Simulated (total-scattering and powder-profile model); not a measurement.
# Reading crystallite size from peak widths: AlCu

AlCu in the cubic space group Pm3̄m, a = 2.998 Å (computed by DFT). The lines were simulated for Cu Kα₁ and Kα₂ radiation with everything equal but the crystallites: large ones, ones of 100 nm and 12 nm, and ones with a microstrain of 0.4 %. The left panel shows the shape that the simulation gives one line, without its neighbours; the right one shows the widths of all lines. All widths are those of the Kα₁ line alone; the Kα₂ line beside it widens the peak that is measured.

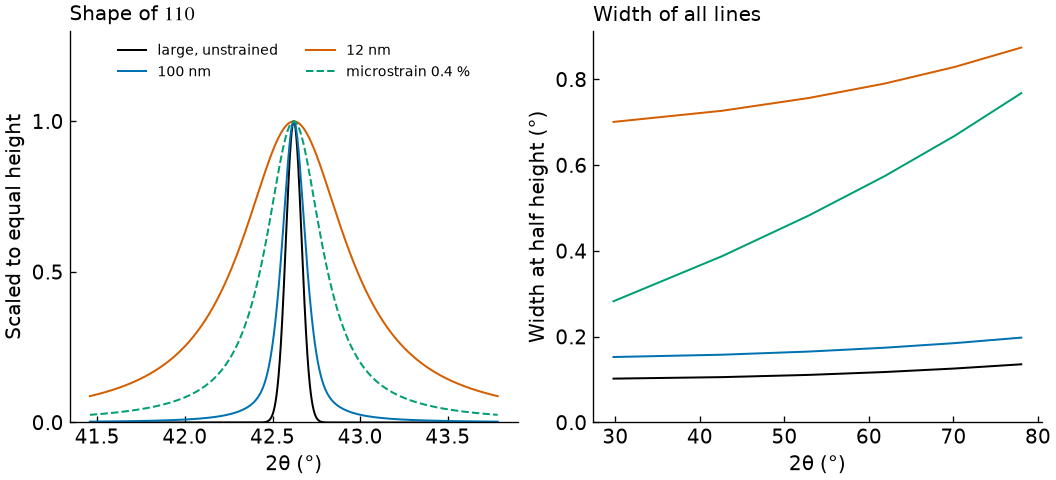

(110) at 42.6° is 0.106° wide for large, unstrained crystallites, which is the instrument's share, and 0.727° for crystallites of 12 nm. Scherrer's formula D = 0.9λ/(β cos θ), with the difference of 0.621° as β, gives 13.7 nm against the 12 nm put in; the two widths don't simply add, since the instrument's part is Gaussian and that of the size Lorentzian. Microstrain, a spread of the lattice constants, broadens lines by 4ε tan θ and so acts most at high angles (0.283° to 0.768° wide over this range at 0.4 %), while the size broadens them by 1/cos θ, nearly evenly at low angles. That difference tells the two apart. The structure is taken as given: this run doesn't tell whether it is the form that the compound takes at room conditions.
